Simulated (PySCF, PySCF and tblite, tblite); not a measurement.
# C₅H₉NO: conformers and averaged spectra, part 2 of 2

PySCF and tblite. Atoms count from 0. The steps go on from the part before.

## (9) Couplings, conformer 1: B3LYP/pcSseg-1+pcJ-1

The job: settings as JSON, then the geometry in Å.

```
{"job": {"xc": "B3LYP", "basis": {"default": "pcSseg-1", "H": "pcJ-1"}, "nuclei": ["H", "F", "P", "Si", "B"], "kind": "j"}, "charge": 0, "multiplicity": 1}
C      2.817537     0.395749     0.425046
C      1.490845     0.524533     0.486321
C      0.638693    -0.237109    -0.478879
O      1.147542    -0.849649    -1.403799
N     -0.719370    -0.215091    -0.287828
C     -1.409258     0.449715     0.787683
C     -1.558724    -0.855461    -1.270447
H      3.478802     0.942104     1.100747
H      3.257359    -0.270563    -0.322691
H      1.041033     1.198080     1.217823
H     -0.768392     0.576609     1.666591
H     -2.267338    -0.164847     1.102635
H     -1.800391     1.440282     0.490024
H     -2.241067    -0.126209    -1.741791
H     -2.170649    -1.648776    -0.807368
H     -0.913512    -1.298242    -2.037615
```

Output:

```text
coarse grid: 13160 points
cycle   1  E = -325.6611546704  dE =  8.917e-01  |g| = 9.205e-01  |ddm| = 3.158e+00
cycle   2  E = -324.8620538877  dE =  7.991e-01  |g| = 2.153e+00  |ddm| = 3.321e+00
cycle   3  E = -325.8159139867  dE = -9.539e-01  |g| = 2.469e-01  |ddm| = 2.783e+00
cycle   4  E = -325.8282729270  dE = -1.236e-02  |g| = 1.122e-01  |ddm| = 2.849e-01
cycle   5  E = -325.8308463763  dE = -2.573e-03  |g| = 3.621e-02  |ddm| = 9.005e-02
cycle   6  E = -325.8311184401  dE = -2.721e-04  |g| = 8.370e-03  |ddm| = 2.929e-02
cycle   7  E = -325.8311324197  dE = -1.398e-05  |g| = 1.881e-03  |ddm| = 6.138e-03
cycle   8  E = -325.8311331239  dE = -7.043e-07  |g| = 6.254e-04  |ddm| = 2.347e-03
final grid: 126592 points
cycle   9  E = -325.8957558794  dE = -3.475e-05  |g| = 6.462e-03  |ddm| = 2.083e-02
cycle  10  E = -325.8957396269  dE =  1.625e-05  |g| = 1.097e-02  |ddm| = 1.271e-02
cycle  11  E = -325.8957642924  dE = -2.467e-05  |g| = 2.756e-03  |ddm| = 9.885e-03
cycle  12  E = -325.8957657743  dE = -1.482e-06  |g| = 1.472e-04  |ddm| = 2.179e-03
cycle  13  E = -325.8957657760  dE = -1.630e-09  |g| = 1.241e-04  |ddm| = 2.319e-04
cycle  14  E = -325.8957657796  dE = -3.675e-09  |g| = 2.959e-05  |ddm| = 1.204e-04
cycle  15  E = -325.8957657799  dE = -2.085e-10  |g| = 9.759e-06  |ddm| = 2.901e-05
converged SCF energy = -325.8957657799

Indirect spin-spin couplings (Hz)
  i      j    bonds     total        FC       PSO       DSO        SD
  7 H    8 H    2      3.382     3.585     3.269    -3.471         -
  7 H    9 H    3     10.983    11.420     0.074    -0.511         -
  7 H   11 H    6     -0.197    -0.038     0.763    -0.922         -
  7 H   12 H    6     -0.198    -0.074     0.550    -0.674         -
  7 H   13 H    6     -0.533    -0.363     0.767    -0.937         -
  7 H   14 H    6     -0.420    -0.247     0.778    -0.950         -
  7 H   15 H    6     -0.171     0.016     0.829    -1.016         -
  8 H    9 H    3     17.212    18.137     2.158    -3.083         -
  8 H   12 H    6     -0.265    -0.078     0.823    -1.011         -
  8 H   13 H    6     -0.539    -0.367     0.741    -0.913         -
  8 H   14 H    6     -0.457    -0.296     0.673    -0.834         -
  9 H   15 H    5     -0.210     0.017     1.116    -1.344         -
 10 H   11 H    2    -16.515   -16.366     1.999    -2.147         -
 10 H   12 H    2    -12.682   -12.542     2.144    -2.284         -
 10 H   13 H    4     -0.743    -0.459     1.537    -1.821         -
 10 H   15 H    4      2.900     3.177     1.662    -1.939         -
 11 H   12 H    2    -13.167   -13.034     2.134    -2.266         -
 11 H   13 H    4      0.309     0.378     0.007    -0.076         -
 11 H   14 H    4     -0.338    -0.542    -1.304     1.508         -
 11 H   15 H    4      0.603     0.865     1.441    -1.702         -
 12 H   13 H    4     -0.589    -0.637    -0.648     0.696         -
 12 H   14 H    4     -0.393    -0.170     0.974    -1.196         -
 12 H   15 H    4     -0.628    -0.362     1.391    -1.657         -
 13 H   14 H    2    -12.384   -12.270     2.187    -2.301         -
 13 H   15 H    2    -14.435   -14.273     2.096    -2.257         -
 14 H   15 H    2    -14.395   -14.234     2.085    -2.247         -
```

It took 33 s on 1 thread of Arm Neoverse V1, shared host; peak memory 0.95 GiB.

Key values: HOMO -6.69 eV, LUMO -1.19 eV; dipole 3.60 D.

## (10) Couplings, conformer 2: B3LYP/pcSseg-1+pcJ-1

The job: settings as JSON, then the geometry in Å.

```
{"job": {"xc": "B3LYP", "basis": {"default": "pcSseg-1", "H": "pcJ-1"}, "nuclei": ["H", "F", "P", "Si", "B"], "kind": "j"}, "charge": 0, "multiplicity": 1}
C      2.289101     0.491026    -0.823979
C      1.789734    -0.373187     0.061539
C      0.426625    -0.986963     0.003441
O      0.343002    -2.201778     0.065276
N     -0.666733    -0.179485    -0.159318
C     -1.950172    -0.803699    -0.366371
C     -0.684103     1.252082    -0.003973
H      3.343400     0.779332    -0.800877
H      1.675224     0.923165    -1.620088
H      2.438703    -0.837052     0.811029
H     -2.427409    -0.410651    -1.280159
H     -2.627253    -0.611794     0.484469
H     -1.799841    -1.885182    -0.463785
H     -1.464900     1.539759     0.721770
H     -0.908876     1.766262    -0.956158
H      0.279620     1.615458     0.368749
```

Output:

```text
coarse grid: 13160 points
cycle   1  E = -325.6613100329  dE =  8.828e-01  |g| = 9.083e-01  |ddm| = 3.143e+00
cycle   2  E = -324.7700376669  dE =  8.913e-01  |g| = 2.221e+00  |ddm| = 2.777e+00
cycle   3  E = -325.8047773049  dE = -1.035e+00  |g| = 2.903e-01  |ddm| = 2.334e+00
cycle   4  E = -325.8228244069  dE = -1.805e-02  |g| = 1.261e-01  |ddm| = 3.365e-01
cycle   5  E = -325.8258664458  dE = -3.042e-03  |g| = 5.230e-02  |ddm| = 1.062e-01
cycle   6  E = -325.8264881503  dE = -6.217e-04  |g| = 1.088e-02  |ddm| = 4.454e-02
cycle   7  E = -325.8265143654  dE = -2.622e-05  |g| = 4.177e-03  |ddm| = 1.001e-02
cycle   8  E = -325.8265181009  dE = -3.736e-06  |g| = 9.875e-04  |ddm| = 3.031e-03
final grid: 126592 points
cycle   9  E = -325.8925280355  dE = -4.398e-05  |g| = 7.608e-03  |ddm| = 2.792e-02
cycle  10  E = -325.8925006680  dE =  2.737e-05  |g| = 1.379e-02  |ddm| = 1.517e-02
cycle  11  E = -325.8925396286  dE = -3.896e-05  |g| = 3.015e-03  |ddm| = 1.181e-02
cycle  12  E = -325.8925414209  dE = -1.792e-06  |g| = 2.371e-04  |ddm| = 2.177e-03
cycle  13  E = -325.8925414282  dE = -7.317e-09  |g| = 1.605e-04  |ddm| = 3.496e-04
cycle  14  E = -325.8925414340  dE = -5.795e-09  |g| = 4.430e-05  |ddm| = 1.598e-04
cycle  15  E = -325.8925414344  dE = -4.389e-10  |g| = 1.509e-05  |ddm| = 4.060e-05
converged SCF energy = -325.8925414344

Indirect spin-spin couplings (Hz)
  i      j    bonds     total        FC       PSO       DSO        SD
  7 H    8 H    2      1.621     1.755     3.138    -3.273         -
  7 H    9 H    3     13.131    13.545     0.142    -0.556         -
  7 H   10 H    6     -0.215    -0.047     0.749    -0.917         -
  7 H   11 H    6     -0.201    -0.015     0.901    -1.086         -
  7 H   12 H    6     -0.218    -0.025     0.877    -1.070         -
  7 H   13 H    6     -0.201    -0.015     0.961    -1.148         -
  7 H   15 H    6      0.269     0.315     0.148    -0.193         -
  8 H    9 H    3     19.693    20.555     2.211    -3.073         -
  8 H   10 H    6     -0.184    -0.160    -0.082     0.058         -
  8 H   11 H    6     -0.211    -0.063     0.767    -0.915         -
  8 H   14 H    6      0.252     0.023    -1.262     1.491         -
  8 H   15 H    6      0.545     0.315    -1.302     1.533         -
  9 H   10 H    5     -0.186     0.041     1.175    -1.402         -
  9 H   11 H    5      0.908     1.091     0.874    -1.058         -
 10 H   11 H    2    -12.292   -12.177     2.180    -2.294         -
 10 H   12 H    2    -14.141   -13.969     2.130    -2.302         -
 10 H   13 H    4      0.350     0.461     0.236    -0.347         -
 10 H   14 H    4     -0.366    -0.456    -0.843     0.933         -
 10 H   15 H    4     -0.404    -0.123     1.468    -1.749         -
 11 H   12 H    2    -14.562   -14.409     2.055    -2.207         -
 11 H   13 H    4     -0.312    -0.501    -1.266     1.456         -
 11 H   15 H    4     -0.152     0.100     1.204    -1.456         -
 12 H   13 H    4      0.225     0.490     1.405    -1.670         -
 12 H   14 H    4     -0.429    -0.163     1.382    -1.648         -
 12 H   15 H    4      3.263     3.542     1.658    -1.937         -
 13 H   14 H    2    -12.145   -12.023     2.093    -2.215         -
 13 H   15 H    2    -15.231   -15.075     2.007    -2.163         -
 14 H   15 H    2    -13.890   -13.750     2.024    -2.164         -
```

Wall time 31 s (1 thread of Arm Neoverse V1, shared host); peak memory 0.93 GiB.

In short: HOMO -6.74 eV, LUMO -0.93 eV; dipole 3.78 D.

## (11) Boltzmann average: properties at PBE0/pcSseg-1 in chloroform

The job: settings as JSON, then the geometry in Å.

```
{"job": {"study": "conf", "smiles": "C=CC(=O)N(C)C", "search": {"seed": 40, "n_embed": 90, "ff_keep": 18, "window": 3.0, "nmax": 8, "temps": [220, 260, 298.15, 340, 380], "t_ref": 298.15, "order": 0.0005, "geom": true}, "level": {"nmr": {"xc": "PBE0", "basis": "pcSseg-1", "solvent": "chloroform"}, "sp": {"xc": "PBE0", "basis": "def2-TZVP", "solvent": "chloroform"}, "j": {"xc": "B3LYP", "basis": {"default": "pcSseg-1", "H": "pcJ-1"}, "nuclei": ["H", "F", "P", "Si", "B"], "top": 4}}, "kind": "conf"}, "charge": 0, "multiplicity": 1}
C      2.817537     0.395749     0.425046
C      1.490845     0.524533     0.486321
C      0.638693    -0.237109    -0.478879
O      1.147542    -0.849649    -1.403799
N     -0.719370    -0.215091    -0.287828
C     -1.409258     0.449715     0.787683
C     -1.558724    -0.855461    -1.270447
H      3.478802     0.942104     1.100747
H      3.257359    -0.270563    -0.322691
H      1.041033     1.198080     1.217823
H     -0.768392     0.576609     1.666591
H     -2.267338    -0.164847     1.102635
H     -1.800391     1.440282     0.490024
H     -2.241067    -0.126209    -1.741791
H     -2.170649    -1.648776    -0.807368
H     -0.913512    -1.298242    -2.037615
```

Output:

```text
conformer  sym    E(xTB)   E(DFT)   G(298.15 K)  weight  dipole/D
    1     C1      0.000    0.000    0.000   0.9164    4.532
    2     C1      0.098    1.371    1.419   0.0836    4.745

mean shielding (ppm) by class
class atoms           220 K      260 K   298.15 K      340 K      380 K
  0 C  0             44.253     44.433     44.617     44.822     45.013
  1 C  1             51.706     51.527     51.342     51.137     50.946
  2 C  2             18.096     17.984     17.869     17.742     17.623
  3 O  3            -17.592    -18.532    -19.499    -20.573    -21.573
  4 N  4            140.854    140.819    140.783    140.743    140.705
  5 C  5,6          150.043    150.012    149.979    149.943     149.91
  6 H  7             25.016     25.019     25.022     25.025     25.028
  7 H  8             24.364     24.391     24.418     24.448     24.476
  8 H  9             24.345     24.362     24.379     24.398     24.415
  9 H  10,11,12      28.189     28.189     28.189      28.19      28.19
```

The search (ETKDG and KDG, MMFF94s, GFN2-xTB) embedded 90 structures, kept 2 distinct ones after the force field and 2 after xTB; 2 were carried on (window 3.0 kcal/mol at the search's own energies). Energies: PBE0/def2-TZVP in chloroform with D3(BJ).

The conformers at 298 K:

| no. | group | mirror pair | ΔE xTB | ΔE DFT | ΔG | weight (%) | μ (D) | C0–C1–C2–O3 (°) | O3–C2–N4–C5 (°) | A, B, C (GHz) |
| --- | --- | --- | --- | --- | --- | --- | --- | --- | --- | --- |
| 1 | C1 | yes | 0.00 | 0.00 | 0.00 | 91.6 | 4.53 | -8 | 178 | 4.84, 1.99, 1.44 |
| 2 | C1 | yes | 0.10 | 1.37 | 1.42 | 8.4 | 4.75 | 127 | -5 | 3.82, 2.36, 1.58 |

Energies in kcal/mol. ΔG holds xTB vibrations and rotation, symmetry numbers and mirror pairs.

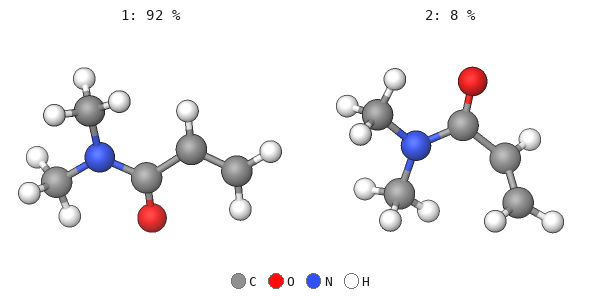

Conformers, most populated first.

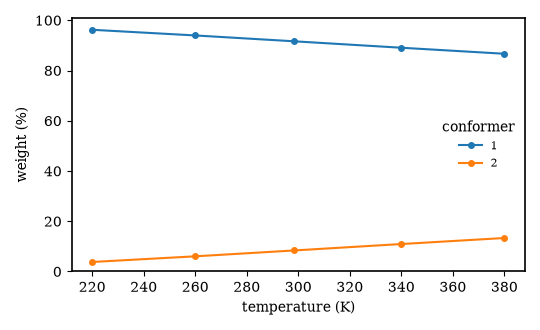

Weights against temperature.

Other ways of weighting, at the same temperature:

| scheme | 1 | 2 | mean μ (D) |
| --- | --- | --- | --- |
| DFT free energy | 92 | 8 | 4.55 |
| DFT energy, symmetry counted | 91 | 9 | 4.55 |
| DFT energy alone | 91 | 9 | 4.55 |
| xTB energy, symmetry counted | 54 | 46 | 4.63 |
| xTB free energy | 56 | 44 | 4.62 |
| lowest conformer only | 100 | 0 | 4.53 |
| equal weights | 50 | 50 | 4.64 |
| conformers found from three starts alone | 100 | 0 | 4.53 |

Shifts against references run at the same level ($^{1}$H TMS 31.25, $^{13}$C TMS 185.2, $^{15}$N NH3 267.8, $^{17}$O H2O 341.0 ppm of shielding), by class of atoms, at 298 K:

| atoms | environment | no. 1 | no. 2 | average | measured |
| --- | --- | --- | --- | --- | --- |
| C2 | amide carbonyl carbon | 166.9 | 171.8 | 167.3 | – |
| C0 | β carbon of a C=C–C=O unit | 141.2 | 133.3 | 140.5 | – |
| C1 | α carbon of a C=C–C=O unit | 133.2 | 141.1 | 133.8 | – |
| C5, C6 | methyl carbon bonded to N | 35.1 | 36.5 | 35.2 | – |
| H9 | hydrogen on an α carbon of a C=C–C=O unit | 6.93 | 6.20 | 6.87 | 6.64 |
| H8 | hydrogen on a β carbon of a C=C–C=O unit | 6.93 | 5.75 | 6.83 | 6.12 |
| H7 | hydrogen on a β carbon of a C=C–C=O unit | 6.24 | 6.11 | 6.23 | 5.55 |
| H10, H11, H12 and 3 more | hydrogen on a methyl carbon bonded to N | 3.06 | 3.04 | 3.06 | – |
| O3 | amide-type carbonyl oxygen | 357.0 | 398.7 | 360.5 | – |
| N4 | amide-type nitrogen | 126.9 | 128.4 | 127.0 | – |

Measured: solution, not stated per compound (mostly CDCl3 or CCl4); Pretsch, Buehlmann, Badertscher, Structure Determination of Organic Compounds, 4th ed. (2009).

Couplings (Hz, B3LYP/pcSseg-1+pcJ-1; one pair named for each class), from conformers that hold 100 % of the weight:

| pair | bonds | no. 1 | no. 2 | average |
| --- | --- | --- | --- | --- |
| H10–H11 | 2 | -13.9 | -13.7 | -13.9 |
| H7–H8 | 2 | 3.4 | 1.6 | 3.2 |
| H8–H9 | 3 | 17.2 | 19.7 | 17.4 |
| H7–H9 | 3 | 11.0 | 13.1 | 11.2 |

Effective distances for nuclear Overhauser effects, ⟨r⁻⁶⟩^(−1/6) over all pairs of two classes (Å): H7···H8 1.88; H7···H9 2.45; H9···H10 2.63; H8···H9 3.07; H8···H10 4.37.

## (12) Outcome

The summary covers parts 1 to 2.

```
                                              quantity                                                value
                                            conformers  2; the first in weight is no. 1 (C1), 92 % at 298 K
                               root-mean-square dipole                                               4.55 D
averaged $^{13}$C shifts (PBE0/pcSseg-1 in chloroform)                        167.3, 140.5, 133.8, 35.2 ppm
 averaged $^{1}$H shifts (PBE0/pcSseg-1 in chloroform)                           6.87, 6.83, 6.23, 3.06 ppm
```

At 298 K conformer 1 holds 92 % of the ensemble (96 % at 220 K, 87 % at 380 K). Among conformers over 5 %, H8 differs by 1.17 ppm, while the average moves by 0.11 ppm from 220 to 380 K. Against 3 measured $^{1}$H shifts the average misses by 0.54 ppm, the leading conformer alone by 0.59 ppm. Vibration is missing from the shifts, so part of that gap is not the functional's. Where an open-chain amide-type bond turns slowly on the NMR time scale, such averages don't hold.
